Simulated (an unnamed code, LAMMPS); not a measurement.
**A ladder of settings on ionic liquid ethylpyridinium formate at 400 K (176 atoms)**

One fixed geometry of ionic liquid ethylpyridinium formate at 400 K (176 atoms) is solved on a ladder of settings. A setting counts as converged where the r.m.s. difference of forces stays under 1 % of the r.m.s. force.

Program: the unnamed code. Level of theory: Kohn-Sham DFT, PBE+D4, PAW (set soft_2), plane waves. Results are calculated unless marked as measured.

### Step 1. The structure

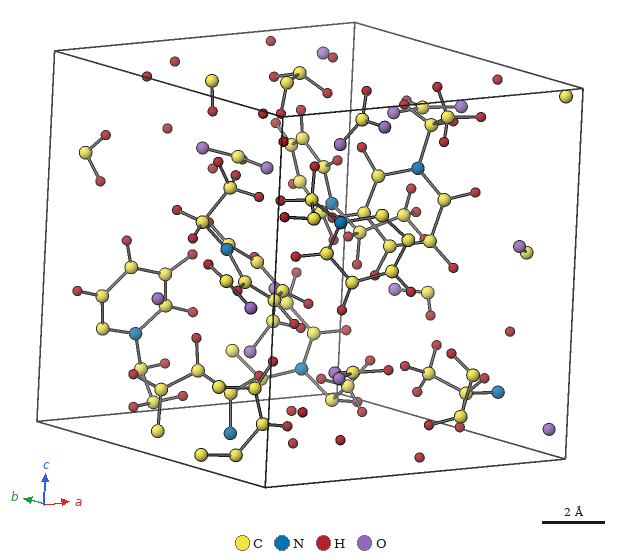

The starting structure, seen slightly off an axis (carbon yellow, nitrogen blue, hydrogen red, oxygen purple). Bonds to atoms that aren't drawn are left out. Some periodic images of atoms are drawn too.

The cell holds 176 atoms: 64 C, 8 N, 88 H and 16 O. Its edges and angles: a = 12.355 Å, b = 12.355 Å, c = 12.355 Å, α = 90.0°, β = 90.0°, γ = 90.0°. 8 ethylpyridinium, 8 formate placed at random, at 1.08 g/cm³; overlaps pushed apart, then 10 ps at 700 K with MMFF94 bonds, angles, torsions, charges and radii (Halgren, J. Comput. Chem. 17, 490 (1996)) in harmonic and 12-6 forms; charges of ions scaled by 0.8. Snapshot after 30 ps at 400 K and fixed volume.

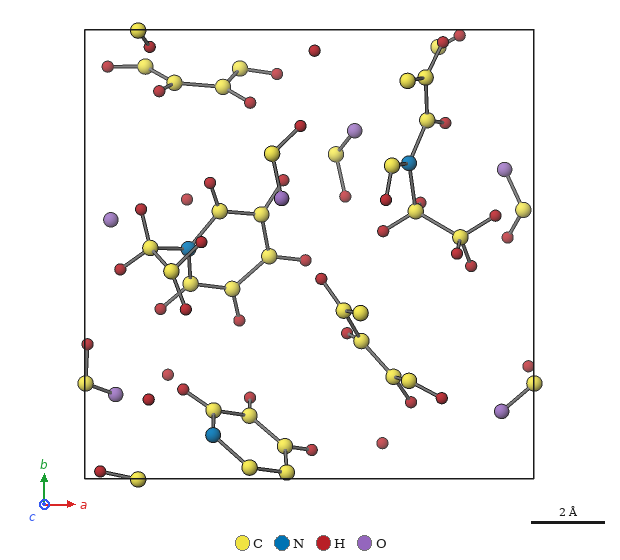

A slice 6 Å thick through the middle of the cell. Bonds to atoms that aren't drawn are left out.

Before any run, some limits are plain. The network of contacts between molecules at the start is that of the classical potential that made the cell, and needn't be the one that DFT or experiment would give. The density was typed from a rule of thumb and may lie off the real one at this temperature. The Brillouin zone is sampled at Γ only, in a cell whose shortest periodic width is 12 Å.

### Step 2. The classical run that made the cell

A classical potential makes the cell.

This step: classical MD, MMFF94 bonds, angles, torsions, charges and radii (Halgren, J. Comput. Chem. 17, 490 (1996)) in harmonic and 12-6 forms; charges of ions scaled by 0.8 (LAMMPS 22 Jul 2025 - Update 4).

Contents of in.lmp:

```
# ionic liquid ethylpyridinium formate
units real
atom_style full
boundary p p p
bond_style harmonic
angle_style harmonic
dihedral_style opls
improper_style harmonic
special_bonds lj 0 0 0.5 coul 0 0 0.75
read_data data.lmp
neigh_modify delay 0 every 1 check yes one 4000
comm_modify cutoff 12.0
timestep 0.5
thermo_style custom step time temp pe press density
thermo_modify norm yes
# push overlapping molecules apart
pair_style soft 2.6
pair_coeff * * 0.0
variable a equal ramp(1,60)
fix ad all adapt 1 pair soft a * * v_a
velocity all create 700 351455 mom yes dist gaussian
fix lim all nve/limit 0.03
fix lan all langevin 700 700 50 351456 zero yes
thermo 1000
run 3000 post no
unfix ad
pair_style lj/cut/coul/long 9.0
pair_modify mix arithmetic tail yes
pair_coeff 1 1 0.0678 3.3680   # C
pair_coeff 2 2 0.0721 3.1460   # N
pair_coeff 3 3 0.0678 3.5860   # C
pair_coeff 4 4 0.0216 2.5400   # H
pair_coeff 5 5 0.0763 3.0960   # O
pair_coeff 6 6 0.0678 3.4070   # C
# [... 18 lines left out ...]
compute msd all msd com yes
thermo 7500
fix md all nvt temp 400 400 100
run 30000 post no
print "== T400: mean square displacement over the hold $(c_msd[4]:%.2f) A^2"
unfix md
uncompute msd
write_dump all custom T400.dump id type xs ys zs modify sort id
```

Launch:

```bash
> lmp -in in.lmp -log none -nocite
```

Numbers of over 12 decimals in the logs are rounded to 6 here.

The program printed:

```text
LAMMPS (22 Jul 2025 - Update 4)
Reading data file ...
  orthogonal box = (0 0 0) to (12.35495 12.35495 12.35495)
  176 atoms
  orthogonal box = (0 0 0) to (12.35495 12.35495 12.35495)
  168 bonds
  264 angles
  264 dihedrals
  56 impropers
   Step          Time           Temp          PotEng         Press         Density
         0   0              700            0.17408832    -7988.58        1.0789988
      1000   500            563.26259      1.7736531      14220.798      1.0789988
      2000   1000           626.18082      1.7779706      24979.569      1.0789988
      3000   1500           585.96322      1.7392205      16084.26       1.0789988
PPPM initialization ...
  G vector (1/distance) = 0.27689574
  grid = 6 6 6
  estimated relative force accuracy = 5.4873919e-05
   Step          Time           Temp          PotEng         Press         Density
      3000   1500           585.96322      0.5956312      18026.862      1.0789988
      3100   1550           585.96322     -2.4391859      11972.562      1.0789988
      3200   1600           585.96322     -2.6232951      9882.9566      1.0789988
      3300   1650           585.96322     -2.7453095      9505.7977      1.0789988
[... 2 lines left out ...]
  Energy initial, next-to-last, final =
       0.5956312017426  -2.74443569682141  -2.74530948550018
  Force two-norm initial, final = 686.86837 16.236798
  Iterations, force evaluations = 300 600
   Step          Time           Temp          PotEng         Press         Density
         0   0              700           -2.7453095      10947.671      1.0789988
      1000   500            580.84539     -0.97404503     12835.193      1.0789988
      2000   1000           618.94252     -1.3014341      10086.454      1.0789988
   Step          Time           Temp          PotEng         Press         Density
      2000   1000           618.94252     -1.3014341      10086.454      1.0789988
[... 5 lines left out ...]
   Step          Time           Temp          PotEng         Press         Density
[... 4 lines left out ...]
   Step          Time           Temp          PotEng         Press         Density
[... 2 lines left out ...]
     30000   29000          391.97032     -1.7275656     -4498.7953      1.0789988
     37500   36500          384.05701     -1.9081772      1865.6771      1.0789988
     45000   44000          424.35098     -1.8493889      11761.574      1.0789988
     47000   46000          396.41008     -1.7840261      3743.322       1.0789988
== T400: mean square displacement over the hold 7.71 A^2
```

The input also reads data.lmp (atoms, bonds and types; not printed here).

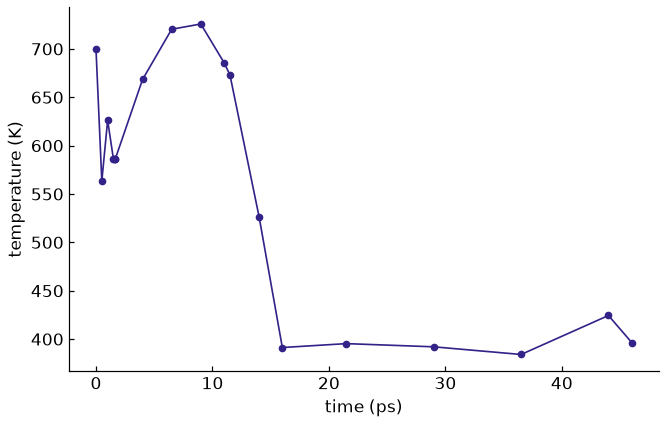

Temperature against time.

### Step 3. Plane-wave single point

This run is the reference for what follows, at a cutoff of 420 eV.

Contents of input.yaml:

```yaml
crystal:
  lattice:
    - [12.35495, 0.0, 0.0]
    - [0.0, 12.35495, 0.0]
    - [0.0, 0.0, 12.35495]
  atoms:
    - { symbol: C, position: [0.11885, 0.99825, 0.71647] }
    - { symbol: C, position: [0.1862, 0.09871, 0.74416] }
    - { symbol: "N", position: [0.28587, 0.09696, 0.67579] }
    - { symbol: C, position: [0.36717, 0.0245, 0.70124] }
    - { symbol: C, position: [0.45, 0.01359, 0.63072] }
    - { symbol: C, position: [0.44598, 0.07226, 0.53604] }
    - { symbol: C, position: [0.36673, 0.14012, 0.50001] }
    - { symbol: C, position: [0.28687, 0.15192, 0.58254] }
    - { symbol: H, position: [0.03434, 0.01599, 0.72409] }
    - { symbol: H, position: [0.14462, 0.96197, 0.64362] }
    - { symbol: H, position: [0.13241, 0.93251, 0.77455] }
    - { symbol: H, position: [0.14224, 0.17615, 0.73184] }
    - { symbol: H, position: [0.20615, 0.11843, 0.82943] }
    - { symbol: H, position: [0.36202, 0.96379, 0.76908] }
    - { symbol: H, position: [0.51204, 0.95336, 0.65175] }
    - { symbol: H, position: [0.5056, 0.06379, 0.47806] }
    - { symbol: H, position: [0.368, 0.18032, 0.41816] }
    - { symbol: H, position: [0.21916, 0.19861, 0.57089] }
    - { symbol: C, position: [0.50544, 0.58836, 0.97462] }
    - { symbol: C, position: [0.40725, 0.51521, 0.96912] }
    - { symbol: "N", position: [0.31598, 0.56976, 0.02023] }
    - { symbol: C, position: [0.22708, 0.60722, 0.97161] }
    - { symbol: C, position: [0.14418, 0.66211, 0.02305] }
    - { symbol: C, position: [0.14936, 0.66227, 0.13484] }
    - { symbol: C, position: [0.23657, 0.61967, 0.18652] }
    - { symbol: C, position: [0.32076, 0.58272, 0.12614] }
    - { symbol: H, position: [0.53538, 0.59307, 0.06007] }
    - { symbol: H, position: [0.56764, 0.54512, 0.92344] }
    - { symbol: H, position: [0.48871, 0.67735, 0.95023] }
    - { symbol: H, position: [0.3693, 0.48611, 0.89366] }
    - { symbol: H, position: [0.42715, 0.44048, 0.00809] }
    - { symbol: H, position: [0.23785, 0.61163, 0.88778] }
    [... 138 atom lines left out ...]
    - { symbol: O, position: [0.422, 0.10258, 0.92182] }
    - { symbol: H, position: [0.46759, 0.24723, 0.99015] }
    - { symbol: O, position: [0.51552, 0.38803, 0.20099] }
    - { symbol: C, position: [0.49901, 0.28884, 0.22037] }
    - { symbol: O, position: [0.412, 0.23503, 0.22052] }
    - { symbol: H, position: [0.57626, 0.23544, 0.23041] }
kpoints:
  mp_grid: { grid: [1, 1, 1] }
hamiltonian:
  xc: pbe
  dispersion: d4
scf:
  occupations: { method: gaussian, width: 0.05 }
output:
  forces: true
  stress: true
  populations: true
  dos:
    method: { smearing: { sigma: 0.1 } }
    de: 0.1
    projected: { site_lists: { C: [C], H: [H], "N": ["N"], O: [O] } }
  eigenvalues: true
  write_density: true
  write_potential: true
  volumetric_format: npy
```

Launch:

```bash
> dft run input.yaml --threads 8 --pin off --max-ram 15872MiB --backend cpu --events-out ev --progress --plain --runs-dir out
```

The program printed:

```text
Engine: dft, x86_64-unknown-linux-gnu
Pseudopotentials: kind: paw
Pseudopotential: C, paw, valence charge 4, recommended cutoff 420 eV (normal), C.paw
Pseudopotential: N, paw, valence charge 5, recommended cutoff 420 eV (normal), N.paw
Pseudopotential: H, paw, valence charge 1, recommended cutoff 420 eV (normal), H.paw
Pseudopotential: O, paw, valence charge 6, recommended cutoff 420 eV (normal), O.paw
[... 5 lines on functional and potentials left out ...]
Crystal: 176 atoms, lattice volume = 1885.919 Å³
Basis set: ecut = 420 eV, 37073 PW (Γ), exchange–correlation on 180×180×180 points (8 copies of the dense FFT grid, shifted against one another)
Bands: 416, of which v1, the nominal top of the filled ones, is band 240 counted from 1 (239 counted from 0)
Symmetry: 1 space group operations
Space group: P1 (ITA 1), of the structure as read, at distance tolerance 1.2e-4 Å
k-points: 1
[... 9 lines on functional and potentials left out ...]
Initial density: superposition of atomic densities (neutral atoms: chi_scale 0, normalization atom), corrected by the library's trained network
Initial wavefunctions: pseudopotential atomic-orbital guess
Functional: x = pbe(κ = 0.804, μ = 0.219515), c = pbe(β = 0.066725)
SCF iter   1: F=—  HF=-29608.524951 eV  |F-HF|=—  |Δ(HF+E_count)|=         —  Δρ=7.82e-3  dr2=2.76e0  ethr=1.77e-3  ⟨swp⟩=5.0  Hψ=1692  notcnv=0  defer=153
preconditioner: auto → Resta (q_TF=auto, 2.172 Å⁻¹)  ε∞=2.4  [insulator: Δε(μ)=2.142 eV  Ē_g=15.629 eV  σ=0.050 eV  W_gap=1.00  n_scr=340 (ndim 8)  ℏωp=18.7 eV  f_vac=0.219  D(μ)=0.00/eV (n_scr^D=0)  ε∞_Penn≈2.4]
SCF iter   2: F=—  HF=-29607.749415 eV  |F-HF|=—  |Δ(HF+E_count)|=   7.76e-1  Δρ=4.16e-3  dr2=4.80e-1  ethr=5.74e-4  ⟨swp⟩=2.0  Hψ=547  notcnv=0  defer=168
SCF iter   3: F=—  HF=-29607.619652 eV  |F-HF|=—  |Δ(HF+E_count)|=   1.30e-1  Δρ=2.13e-3  dr2=1.44e-1  ethr=1.00e-4  ⟨swp⟩=2.0  Hψ=488  notcnv=0  defer=168
SCF iter   4: F=—  HF=-29607.582926 eV  |F-HF|=—  |Δ(HF+E_count)|=   3.67e-2  Δρ=1.21e-3  dr2=3.00e-2  ethr=2.99e-5  ⟨swp⟩=2.0  Hψ=707  notcnv=0  defer=168
SCF iter   5: F=—  HF=-29607.579322 eV  |F-HF|=—  |Δ(HF+E_count)|=   3.60e-3  Δρ=6.65e-4  dr2=8.07e-3  ethr=6.25e-6  ⟨swp⟩=3.0  Hψ=481  notcnv=0  defer=168
SCF iter   6: F=—  HF=-29607.578465 eV  |F-HF|=—  |Δ(HF+E_count)|=   8.57e-4  Δρ=2.09e-4  dr2=7.31e-4  ethr=1.68e-6  ⟨swp⟩=3.0  Hψ=479  notcnv=0  defer=168
SCF iter   7: F=—  HF=-29607.578739 eV  |F-HF|=—  |Δ(HF+E_count)|=   2.74e-4  Δρ=8.21e-5  dr2=1.41e-4  ethr=1.52e-7  ⟨swp⟩=2.0  Hψ=477  notcnv=0  defer=168
SCF iter   8: F=—  HF=-29607.578771 eV  |F-HF|=—  |Δ(HF+E_count)|=   3.22e-5  Δρ=2.93e-5  dr2=1.52e-5  ethr=2.94e-8  ⟨swp⟩=2.0  Hψ=477  notcnv=0  defer=168
SCF iter   9: F=—  HF=-29607.581765 eV  |F-HF|=—  |Δ(HF+E_count)|=   2.99e-3  Δρ=2.04e-5  dr2=7.19e-6  ethr=3.17e-9  ⟨swp⟩=3.0  Hψ=491  notcnv=0  defer=168
SCF iter  10: F=—  HF=-29607.581765 eV  |F-HF|=—  |Δ(HF+E_count)|=   2.41e-7  Δρ=5.47e-6  dr2=5.01e-7  ethr=1.50e-9  ⟨swp⟩=3.0  Hψ=485  notcnv=0  defer=168
SCF iter  11: F=—  HF=-29607.581765 eV  |F-HF|=—  |Δ(HF+E_count)|=   3.38e-7  Δρ=2.39e-6  dr2=1.02e-7  ethr=2.08e-11  ⟨swp⟩=22.0  Hψ=3889  notcnv=0
SCF iter  12: F=-29607.581766 eV  HF=-29607.581766 eV  |F-HF|=2.46e-9  |Δ(HF+E_count)|=   4.53e-8  Δρ=1.03e-6  dr2=1.73e-8  ethr=2.08e-11  ⟨swp⟩=8.0  Hψ=1930  notcnv=0
SCF 1 converged in 12 iterations: F = -29607.581766 eV  dr2 = 1.73e-8
  greatest PAW one-centre occupation: 0.874 electrons in one spin orbital (limit 2), on the O atom at site 166 (counted from 0), in its partial waves of l = 0
WARN: The input density's exchange-correlation potential varies sharply where the density is thin. Do not read a vacuum level from v_tot or v_xc, or from such a field of the output density. On a cell that repeats whose density bears no net charge and no dipole along the vacuum's axis use v_es (v_loc + v_h of the components); [...]
SCF converged after 12 iterations
Free energy (F): -29607.581766 eV
Harris-Foulkes:  -29607.581766 eV  (|F-HF|=2.46e-9)
Internal energy: -29607.581766 eV  (E = F + TS)
E sigma→0 (E₀):  -29607.581766 eV
Fermi energy:    1.170755 eV
--- Per-component energies (eV) ---
  E_band       = -3735.289228
  E_kinetic    = 10873.287767
  E_local      = -34197.408150  (includes V_loc(G=0)·N_el)
  E_nonlocal   = 3048.821321
  E_hartree    = 12334.255892
  E_xc         = -5494.716459
  E_vxc        = -6896.581667  (∫ρ·V_xc dr)
  E_paw        = -9964.069909  (= ΣΔE_a)
  E_vpaw       = -1231.842184  (= ΣTr[D̂ρ^β])
  E_aug_tail   = -0.078852  (compensation charges beyond the density's cutoff)
  E_ewald      = -6198.084040
  E_disp       = -9.589336  (pairwise vdW)
  E_smearing   = -0.000000  (= −TS)
  E_closure    = 0.000000  (closes the sum)
  Σ components = -29607.581766   (vs F -29607.581766, Δ=0.00e0)
--- Forces (eV/Å), atoms counted from 1 ---
  atom   1  C      0.52392362     0.05544925     2.34666345
  atom   2  C     -0.15412104     1.08594994     0.15098333
  atom   3  N      0.50940359    -0.83271618     0.82996220
  atom   4  C     -1.27438518    -0.56824512     1.39197325
  atom   5  C      0.58284154    -0.31081855     0.02560769
  atom   6  C      0.90309242    -0.17667701    -0.96014225
  atom   7  C     -1.72015685     0.58214723     1.97440450
  atom   8  C      1.41222212    -0.43537391    -1.30160272
  atom   9  H     -0.81627215     0.16435571    -0.50868203
  atom  10  H     -0.06808373    -0.09413435    -1.58018069
  atom  11  H      0.21836404     0.06747481     0.33373427
  atom  12  H      0.08433270    -0.39785608    -1.03049991
  atom  13  H      0.56367578    -1.20308747    -0.13269528
  atom  14  H     -0.52372270     1.26959632    -0.54815813
[...]
atom 175  O      0.04732760     0.27826534     0.53227813
  atom 176  H     -0.39930050     0.48314711     0.17124381
  max |Σ_I F_I| component: 7.06e-6 eV/Å
--- Stress (GPa, compression-positive) ---
        2.737813      -0.700219       0.022563
       -0.700219      -0.614961      -0.021973
        0.022562      -0.021973       2.214948
  P = ⅓ Tr σ = 1.4459 GPa (14.459 kbar)
--- Band table (eV) ---
  k-point 0: bands = ["-21.1417", "-21.0600", "-21.0346", "-21.0016", [... 400 levels ...], "10.9420", "10.9760", "10.9974", "11.0396", "11.0657", "11.1168", "11.1623", "11.1910", "11.2205", "11.2389", "11.2846", "11.2930"]
--- Löwdin populations: 176 sites ---
  site symbol       q [e]
     0      C      4.4769
     1      C      4.1659
     2      N      4.8958
[...]
175      H      0.9834
  spilling = 0.014079 (of n_electrons = 480.000000)
```

Wall time 12 s (8 threads of Intel Xeon 6975P-C (Granite Rapids), shared host); peak memory 2.6 GiB.

The program notes that the exchange-correlation potential is rough where the density is thin.

Numbers from this run:

- free energy: -29607.5818 eV
- free energy per atom: -168.2249 eV/atom
- SCF cycles: 12
- pressure: 1.446 GPa
- r.m.s. force component: 1.005 eV/Å
- longest force: 5.349 eV/Å
- Fermi energy: 1.171 eV
- gap (highest filled to lowest empty level): 1.071 eV
- spilling of the projection: 0.01408

The r.m.s. force component of 1.0 eV/Å and the pressure of 1.4 GPa set the scale for the differences below.

### Step 4. Own harder PAW set (930 eV)

Another set of potentials is tried, to see how much of the result hangs on them. Both sets freeze the same number of core electrons. Besides, the cutoff goes from 420 to 930 eV.

This step: Kohn-Sham DFT, PBE+D4, PAW (dft set), plane waves (unnamed code).

input.yaml, as its differences from that of step 3:

```diff
@@ -12,2 +12,3 @@
   dispersion: d4
+  pseudopotentials: { kind: paw, source: dft }
 scf:
@@ -23,4 +24 @@
   eigenvalues: true
-  write_density: true
-  write_potential: true
-  volumetric_format: npy
```

The program printed:

```text
[...]
Crystal: 176 atoms, lattice volume = 1885.919 Å³
Basis set: ecut = 930 eV, 121409 PW (Γ), exchange–correlation on 288×288×288 points (8 copies of the dense FFT grid, shifted against one another)
Bands: 416, of which v1, the nominal top of the filled ones, is band 240 counted from 1 (239 counted from 0)
Symmetry: 1 space group operations
[...]
k-points: 1
[...]
SCF iter   1: F=—  HF=-29701.242203 eV  |F-HF|=—  |Δ(HF+E_count)|=         —  Δρ=1.18e-1  dr2=2.61e2  ethr=3.10e-3  ⟨swp⟩=6.0  Hψ=2170  notcnv=0  defer=77
[...]
SCF iter  13: F=—  HF=-29608.006405 eV  |F-HF|=—  |Δ(HF+E_count)|=   5.70e-8  Δρ=2.37e-6  dr2=1.14e-7  ethr=1.62e-10  ⟨swp⟩=2.0  Hψ=487  notcnv=0  defer=168
SCF iter  14: F=-29608.006405 eV  HF=-29608.006405 eV  |F-HF|=1.80e-9  |Δ(HF+E_count)|=   5.70e-9  Δρ=9.46e-7  dr2=1.65e-8  ethr=2.08e-11  ⟨swp⟩=20.0  Hψ=3431  notcnv=0
SCF 1 converged in 14 iterations: F = -29608.006405 eV  dr2 = 1.65e-8
[...]
SCF converged after 14 iterations
Free energy (F): -29608.006405 eV
[...]
Internal energy: -29608.006405 eV  (E = F + TS)
E sigma→0 (E₀):  -29608.006405 eV
Fermi energy:    1.176266 eV
[...]
Σ components = -29608.006405   (vs F -29608.006405, Δ=0.00e0)
--- Forces (eV/Å), atoms counted from 1 ---
  atom   1  C      0.51903009     0.05077562     2.34208175
  atom   2  C     -0.15429442     1.09063766     0.15528124
  atom   3  N      0.50534060    -0.83194726     0.83171938
  atom   4  C     -1.26707701    -0.57770462     1.39725700
[...]
atom 176  H     -0.40576033     0.48771020     0.17085290
  max |Σ_I F_I| component: 3.33e-5 eV/Å
--- Stress (GPa, compression-positive) ---
        2.721092      -0.698150       0.022762
       -0.698150      -0.629853      -0.023855
        0.022762      -0.023855       2.199732
  P = ⅓ Tr σ = 1.4303 GPa (14.303 kbar)
--- Band table (eV) ---
[...]
--- Löwdin populations: 176 sites ---
  site symbol       q [e]
     0      C      4.4572
     1      C      4.1405
     2      N      4.9502
[...]
175      H      0.9881
  spilling = 0.014204 (of n_electrons = 480.000000)
```

Run time: 37 s. Hardware: 8 threads; peak memory 8 GiB.

Keys that differ from the reference: hamiltonian.pseudopotentials.kind = "paw" and hamiltonian.pseudopotentials.source = "dft".

Forces differ from the reference by 5.5 meV/Å r.m.s., 0.55 % of their size. It took 37 s and 14 cycles; the reference's time can't be set against it, since the two runs asked for unlike analyses.

[end of part 1 of 3]

[Logs are printed without paths, hosts, clocks, repeated set-up lines and the standing remarks that a program may print on its own settings, such as how far it seeks lower states.]

[Hosts, paths, dates, database ids (printed as entryN), source tags and the programs' standing remarks are cut or masked in the printed files.]

[The MMFF94 radii named for the starting cell were scaled by 0.96; in molecules described by MMFF94, hydrogen bound to N, O or S took a small fixed 12-6 site in their place.]
